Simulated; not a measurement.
**GaS (doublet): PBE, r2SCAN, PBE0, B3LYP, wB97M-V, B2PLYP, RPA-PBE over vertical spin and charge gaps, cc-pVTZ**

Aim: run GaS (doublet) with these functionals over vertical spin and charge gaps, and hold them against the top wave-function level at the same points.

The runs use an electronic-structure code, Gaussian basis; cc-pVTZ, all electrons in the functionals, frozen cores in the correlation of double hybrids and RPA.

Plan: PBE, r2SCAN, PBE0, B3LYP, wB97M-V, B2PLYP, RPA-PBE, at charge 0, doublet; charge 0, quartet; charge 1, singlet; charge 1, triplet.

26 further runs of the same task are left out: 9 for a known fault of the program, 5 that didn't finish, 12 set aside as unsound or not needed.

## (1) The geometry

The geometry is a PBE0/def2-TZVP stationary point (not a proven minimum). No spin-orbit coupling is included. The filled d shell of Ga may be among the frozen orbitals whatever the setting's name suggests; the logs give the count.

2 atoms, charge 0, spin multiplicity 2.

Atoms are counted from 1 here; the program's logs count them from 0.

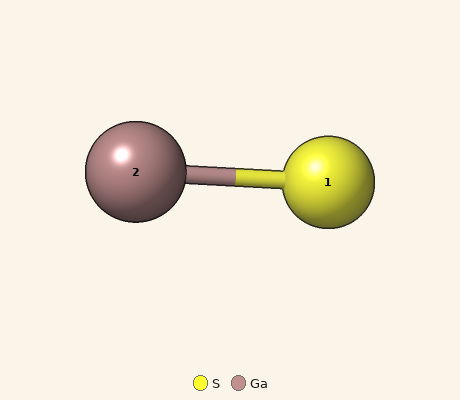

The structure; sulfur yellow, gallium pink; atoms are numbered from 1 in the order of the file.

No dispersion term is added; wB97M-V holds VV10 nonlocal correlation. B3LYP takes the VWN-RPA correlation.

The geometry shown and the zero of energy belong to the point charge 0, doublet. The yardstick, UCCSDT(Q), and other wave-function levels (R restricted, U unrestricted, valence and pair active spaces) come from earlier runs.

## (2) PBE, charge 0, doublet

File in.yaml:

```yaml
crystal:
  periodic: [false, false, false]
  atoms:
    - {symbol: S, position_ang: [0.000000, 0.000000, 0.000000]}
    - {symbol: Ga, position_ang: [0.000000, 0.000000, 2.070500]}
basis:
  gaussian: {orbitals: cc-pVTZ}
magnetization: {spin_polarized: true, initial_magnetization: 1}
hamiltonian: {xc: {name: PBE}}
output: {orbitals: {seedname: orbitals}}
```

Run with:

```
dft run in.yaml --threads 1 --pin off --events-out ev --progress --plain --max-ram 2393MiB
```

What it wrote, shortened:

```text
Functional definition: PBE
  name "PBE"
  cite "Perdew, Burke & Ernzerhof, Phys. Rev. Lett. 77, 3865 (1996) doi:10.1103/PhysRevLett.77.3865"
  parent pbe
[...]
631 factors; their error is unknown
[...]
mean field -63202.20251110 eV, -2322.6381022912 hartree, gradient 2.8e-5 eV, S^2 0.753939; 4 other end points of the search recorded, 0 dependent functions left out
reference -63202.20253887 eV, -2322.6381033119 hartree; 24, 23 occupied and 53, 54 virtual orbitals, 631 factors
Total energy: -63202.20253887 eV, -2322.6381033119 hartree
```

Run time: 7.5 s. Hardware: 1 thread of Arm Neoverse N1, shared host.

From the report: ⟨S²⟩ of the determinant 0.754 (pure doublet: 0.75).

## (3) PBE, charge 0, quartet

Edit in.yaml of step 2 so:

```diff
@@ -7,3 +7,3 @@
   gaussian: {orbitals: cc-pVTZ}
-magnetization: {spin_polarized: true, initial_magnetization: 1}
+magnetization: {spin_polarized: true, initial_magnetization: 3}
 hamiltonian: {xc: {name: PBE}}
```

Same command.

What it wrote, shortened:

```text
Functional definition: PBE
  name "PBE"
  cite "Perdew, Burke & Ernzerhof, Phys. Rev. Lett. 77, 3865 (1996) doi:10.1103/PhysRevLett.77.3865"
  parent pbe
[...]
631 factors; their error is unknown
[...]
mean field -63198.65791662 eV, -2322.5078408468 hartree, gradient 1.2e-5 eV, S^2 3.754912; 11 other end points of the search recorded, 0 dependent functions left out
reference -63198.65794736 eV, -2322.5078419766 hartree; 25, 22 occupied and 52, 55 virtual orbitals, 631 factors
Total energy: -63198.65794736 eV, -2322.5078419766 hartree
```

Wall time 20 s (1 thread of Arm Neoverse N1, shared host).

From the report: ⟨S²⟩ of the determinant 3.755 (pure quartet: 3.75).

From charge 0, doublet: +3.545 eV.

## (4) PBE, charge 1, singlet

Edit in.yaml of step 3 so:

```diff
@@ -7,3 +7,4 @@
   gaussian: {orbitals: cc-pVTZ}
-magnetization: {spin_polarized: true, initial_magnetization: 3}
+total_charge: 1
+magnetization: {spin_polarized: true, initial_magnetization: 0}
 hamiltonian: {xc: {name: PBE}}
```

Same command.

What it wrote, shortened:

```text
Functional definition: PBE
  name "PBE"
  cite "Perdew, Burke & Ernzerhof, Phys. Rev. Lett. 77, 3865 (1996) doi:10.1103/PhysRevLett.77.3865"
  parent pbe
[...]
631 factors; their error is unknown
[...]
mean field -63192.66243316 eV, -2322.2875108938 hartree, gradient 8.1e-6 eV, S^2 0.742362; 17 other end points of the search recorded, 0 dependent functions left out
reference -63192.66246817 eV, -2322.2875121801 hartree; 23, 23 occupied and 54, 54 virtual orbitals, 631 factors
Total energy: -63192.66246817 eV, -2322.2875121801 hartree
```

Run time: 35 s. Hardware: 1 thread of Arm Neoverse N1, shared host.

From the report: ⟨S²⟩ of the determinant 0.742 (pure singlet: 0.00). The determinant is far from a pure spin state, so its energy mixes those of several spin states (harmless only where they are near-degenerate, as at dissociation).

From charge 0, doublet: +9.540 eV.

## (5) PBE, charge 1, triplet

Edit in.yaml of step 4 so:

```diff
@@ -8,3 +8,3 @@
 total_charge: 1
-magnetization: {spin_polarized: true, initial_magnetization: 0}
+magnetization: {spin_polarized: true, initial_magnetization: 2}
 hamiltonian: {xc: {name: PBE}}
```

Same command.

What it wrote, shortened:

```text
Functional definition: PBE
  name "PBE"
  cite "Perdew, Burke & Ernzerhof, Phys. Rev. Lett. 77, 3865 (1996) doi:10.1103/PhysRevLett.77.3865"
  parent pbe
[...]
631 factors; their error is unknown
[...]
mean field -63192.76957195 eV, -2322.2914481716 hartree, gradient 4.0e-5 eV, S^2 2.004664; 4 other end points of the search recorded, 0 dependent functions left out
reference -63192.76960760 eV, -2322.2914494817 hartree; 24, 22 occupied and 53, 55 virtual orbitals, 631 factors
Total energy: -63192.76960760 eV, -2322.2914494817 hartree
```

It took 8.5 s on 1 thread of Arm Neoverse N1, shared host.

From the report: ⟨S²⟩ of the determinant 2.005 (pure triplet: 2.00).

From charge 0, doublet: +9.433 eV.

## (6) r2SCAN, charge 0, doublet

File in.yaml:

```yaml
crystal:
  periodic: [false, false, false]
  atoms:
    - {symbol: S, position_ang: [0.000000, 0.000000, 0.000000]}
    - {symbol: Ga, position_ang: [0.000000, 0.000000, 2.070500]}
basis:
  gaussian: {orbitals: cc-pVTZ}
magnetization: {spin_polarized: true, initial_magnetization: 1}
hamiltonian: {xc: {name: r2SCAN}}
```

Same command.

What it wrote, shortened:

```text
Functional definition: r2SCAN
  name "r2SCAN"
  cite "Furness, Kaplan, Ning, Perdew & Sun, J. Phys. Chem. Lett. 11, 8208 (2020) doi:10.1021/acs.jpclett.0c02405"
  cite "Furness, Kaplan, Ning, Perdew & Sun, J. Phys. Chem. Lett. 11, 9248 (2020) doi:10.1021/acs.jpclett.0c03077"
  parent r2scan
[...]
631 factors; their error is unknown
[...]
mean field -63213.62915804 eV, -2323.0580238212 hartree, gradient 1.8e-5 eV, S^2 0.758834; 4 other end points of the search recorded, 0 dependent functions left out
reference -63213.62917058 eV, -2323.0580242818 hartree; 24, 23 occupied and 53, 54 virtual orbitals, 631 factors
Total energy: -63213.62917058 eV, -2323.0580242818 hartree
```

Run time: 22 s. Hardware: 1 thread of Arm Neoverse N1, shared host.

From the report: ⟨S²⟩ of the determinant 0.759 (pure doublet: 0.75).

## (7) r2SCAN, charge 0, quartet

Edit in.yaml of step 6 so:

```diff
@@ -7,3 +7,4 @@
   gaussian: {orbitals: cc-pVTZ}
-magnetization: {spin_polarized: true, initial_magnetization: 1}
+magnetization: {spin_polarized: true, initial_magnetization: 3}
 hamiltonian: {xc: {name: r2SCAN}}
+output: {forces: true}
```

Same command.

What it wrote, shortened:

```text
Functional definition: r2SCAN
  name "r2SCAN"
  cite "Furness, Kaplan, Ning, Perdew & Sun, J. Phys. Chem. Lett. 11, 8208 (2020) doi:10.1021/acs.jpclett.0c02405"
  cite "Furness, Kaplan, Ning, Perdew & Sun, J. Phys. Chem. Lett. 11, 9248 (2020) doi:10.1021/acs.jpclett.0c03077"
  parent r2scan
[...]
631 factors; their error is unknown
[...]
mean field -63210.30055085 eV, -2322.9356997633 hartree, gradient 1.8e-5 eV, S^2 3.759993; 9 other end points of the search recorded, 0 dependent functions left out
[...]
reference -63210.30056328 eV, -2322.9357002198 hartree; 25, 22 occupied and 52, 55 virtual orbitals, 631 factors
Total energy: -63210.30056328 eV, -2322.9357002198 hartree
Atom 0 at     0.000000     0.000000     0.000000 Å, force    -0.000000     0.000000    -3.091805 eV/Å
Atom 1 at     0.000000     0.000000     2.070500 Å, force     0.000000    -0.000000     3.091805 eV/Å
Dipole moment:     0.000000     0.000000     0.026505 e Å
```

Wall time 59 s (1 thread of Arm Neoverse N1, shared host).

From the report: ⟨S²⟩ of the determinant 3.760 (pure quartet: 3.75).

From charge 0, doublet: +3.329 eV.

## (8) r2SCAN, charge 1, singlet

Edit in.yaml of step 7 so:

```diff
@@ -7,3 +7,4 @@
   gaussian: {orbitals: cc-pVTZ}
-magnetization: {spin_polarized: true, initial_magnetization: 3}
+total_charge: 1
+magnetization: {spin_polarized: true, initial_magnetization: 0}
 hamiltonian: {xc: {name: r2SCAN}}
```

Same command.

What it wrote, shortened:

```text
Functional definition: r2SCAN
  name "r2SCAN"
  cite "Furness, Kaplan, Ning, Perdew & Sun, J. Phys. Chem. Lett. 11, 8208 (2020) doi:10.1021/acs.jpclett.0c02405"
  cite "Furness, Kaplan, Ning, Perdew & Sun, J. Phys. Chem. Lett. 11, 9248 (2020) doi:10.1021/acs.jpclett.0c03077"
  parent r2scan
[...]
631 factors; their error is unknown
[...]
mean field -63204.08940995 eV, -2322.7074445453 hartree, gradient 1.2e-6 eV, S^2 1.015968; 13 other end points of the search recorded, 0 dependent functions left out
[...]
reference -63204.08942353 eV, -2322.7074450442 hartree; 23, 23 occupied and 54, 54 virtual orbitals, 631 factors
Total energy: -63204.08942353 eV, -2322.7074450442 hartree
Atom 0 at     0.000000     0.000000     0.000000 Å, force     0.000000     0.000000    -2.183090 eV/Å
Atom 1 at     0.000000     0.000000     2.070500 Å, force    -0.000000    -0.000000     2.183090 eV/Å
Dipole moment:     0.000000     0.000000     0.284148 e Å
```

Wall time 95 s (1 thread of Arm Neoverse N1, shared host).

From the report: ⟨S²⟩ of the determinant 1.016 (pure singlet: 0.00). The determinant is far from a pure spin state, so its energy mixes those of several spin states (harmless only where they are near-degenerate, as at dissociation).

From charge 0, doublet: +9.540 eV.

## (9) r2SCAN, charge 1, triplet

Edit in.yaml of step 8 so:

```diff
@@ -8,3 +8,3 @@
 total_charge: 1
-magnetization: {spin_polarized: true, initial_magnetization: 0}
+magnetization: {spin_polarized: true, initial_magnetization: 2}
 hamiltonian: {xc: {name: r2SCAN}}
```

Same command.

What it wrote, shortened:

```text
Functional definition: r2SCAN
  name "r2SCAN"
  cite "Furness, Kaplan, Ning, Perdew & Sun, J. Phys. Chem. Lett. 11, 8208 (2020) doi:10.1021/acs.jpclett.0c02405"
  cite "Furness, Kaplan, Ning, Perdew & Sun, J. Phys. Chem. Lett. 11, 9248 (2020) doi:10.1021/acs.jpclett.0c03077"
  parent r2scan
[...]
631 factors; their error is unknown
[...]
mean field -63204.23874289 eV, -2322.7129324295 hartree, gradient 7.5e-5 eV, S^2 2.010827; 4 other end points of the search recorded, 0 dependent functions left out
[...]
reference -63204.23875665 eV, -2322.7129329353 hartree; 24, 22 occupied and 53, 55 virtual orbitals, 631 factors
Total energy: -63204.23875665 eV, -2322.7129329353 hartree
Atom 0 at     0.000000     0.000000     0.000000 Å, force    -0.000000     0.000000    -2.333057 eV/Å
Atom 1 at     0.000000     0.000000     2.070500 Å, force     0.000000    -0.000000     2.333057 eV/Å
Dipole moment:     0.000000     0.000000     0.274179 e Å
```

Wall time 27 s (1 thread of Arm Neoverse N1, shared host).

From the report: ⟨S²⟩ of the determinant 2.011 (pure triplet: 2.00).

From charge 0, doublet: +9.390 eV.

## (10) PBE0, charge 0, doublet

File in.yaml:

```yaml
crystal:
  periodic: [false, false, false]
  atoms:
    - {symbol: S, position_ang: [0.000000, 0.000000, 0.000000]}
    - {symbol: Ga, position_ang: [0.000000, 0.000000, 2.070500]}
basis:
  gaussian: {orbitals: cc-pVTZ}
magnetization: {spin_polarized: true, initial_magnetization: 1}
hamiltonian: {xc: {name: PBE0}}
output: {orbitals: {seedname: orbitals}}
```

The command is unchanged.

What it wrote, shortened:

```text
Functional definition: PBE0
  name "PBE0"
  cite "Adamo & Barone, J. Chem. Phys. 110, 6158 (1999) doi:10.1063/1.478522"
  cite "Perdew, Burke & Ernzerhof, Phys. Rev. Lett. 77, 3865 (1996) doi:10.1103/PhysRevLett.77.3865"
  parent pbe
[...]
487 factors; integrals over basis functions are off by at most 1.0e-3 eV
[...]
mean field -63204.02050603 eV, -2322.7049123729 hartree, gradient 1.1e-5 eV, S^2 0.757954; 1 other end points of the search recorded, 0 dependent functions left out
reference -63204.02052702 eV, -2322.7049131442 hartree; 24, 23 occupied and 53, 54 virtual orbitals, 487 factors
Total energy: -63204.02052702 eV, -2322.7049131442 hartree
```

Wall time 6.5 s (1 thread of Arm Neoverse N1, shared host).

From the report: ⟨S²⟩ of the determinant 0.758 (pure doublet: 0.75).

## (11) PBE0, charge 0, quartet

File in.yaml:

```yaml
crystal:
  periodic: [false, false, false]
  atoms:
    - {symbol: S, position_ang: [0.000000, 0.000000, 0.000000]}
    - {symbol: Ga, position_ang: [0.000000, 0.000000, 2.070500]}
basis:
  gaussian: {orbitals: cc-pVTZ}
magnetization: {spin_polarized: true, initial_magnetization: 3}
hamiltonian: {xc: {name: PBE0}}
output: {forces: true, orbitals: {seedname: orbitals}}
```

The command is unchanged.

What it wrote, shortened:

```text
Functional definition: PBE0
  name "PBE0"
  cite "Adamo & Barone, J. Chem. Phys. 110, 6158 (1999) doi:10.1063/1.478522"
  cite "Perdew, Burke & Ernzerhof, Phys. Rev. Lett. 77, 3865 (1996) doi:10.1103/PhysRevLett.77.3865"
  parent pbe
[...]
487 factors; integrals over basis functions are off by at most 1.0e-3 eV
[...]
mean field -63200.69858232 eV, -2322.5828339281 hartree, gradient 3.2e-5 eV, S^2 3.757076; 4 other end points of the search recorded, 0 dependent functions left out
[...]
reference -63200.69860548 eV, -2322.5828347791 hartree; 25, 22 occupied and 52, 55 virtual orbitals, 487 factors
Total energy: -63200.69860548 eV, -2322.5828347791 hartree
Atom 0 at     0.000000     0.000000     0.000000 Å, force    -0.000000    -0.000000    -3.240843 eV/Å
Atom 1 at     0.000000     0.000000     2.070500 Å, force     0.000000     0.000000     3.240843 eV/Å
Dipole moment:     0.000000     0.000000     0.029804 e Å
```

It took 17 s on 1 thread of Arm Neoverse N1, shared host.

From the report: ⟨S²⟩ of the determinant 3.757 (pure quartet: 3.75).

From charge 0, doublet: +3.322 eV.

## (12) PBE0, charge 1, singlet

Edit in.yaml of step 11 so:

```diff
@@ -7,3 +7,4 @@
   gaussian: {orbitals: cc-pVTZ}
-magnetization: {spin_polarized: true, initial_magnetization: 3}
+total_charge: 1
+magnetization: {spin_polarized: true, initial_magnetization: 0}
 hamiltonian: {xc: {name: PBE0}}
```

Launched as before.

What it wrote, shortened:

```text
Functional definition: PBE0
  name "PBE0"
  cite "Adamo & Barone, J. Chem. Phys. 110, 6158 (1999) doi:10.1063/1.478522"
  cite "Perdew, Burke & Ernzerhof, Phys. Rev. Lett. 77, 3865 (1996) doi:10.1103/PhysRevLett.77.3865"
  parent pbe
[...]
487 factors; integrals over basis functions are off by at most 1.0e-3 eV
[...]
mean field -63194.57264029 eV, -2322.3577097108 hartree, gradient 4.2e-6 eV, S^2 1.012627; 7 other end points of the search recorded, 0 dependent functions left out
[...]
reference -63194.57266634 eV, -2322.3577106683 hartree; 23, 23 occupied and 54, 54 virtual orbitals, 487 factors
Total energy: -63194.57266634 eV, -2322.3577106683 hartree
Atom 0 at     0.000000     0.000000     0.000000 Å, force    -0.000000    -0.000000    -2.371955 eV/Å
Atom 1 at     0.000000     0.000000     2.070500 Å, force     0.000000     0.000000     2.371955 eV/Å
Dipole moment:     0.000000     0.000000     0.307907 e Å
```

Wall time 25 s (1 thread of Arm Neoverse N1, shared host).

From the report: ⟨S²⟩ of the determinant 1.013 (pure singlet: 0.00). The determinant is far from a pure spin state, so its energy mixes those of several spin states (harmless only where they are near-degenerate, as at dissociation).

From charge 0, doublet: +9.448 eV.

(Continued in part 2 of 3.)
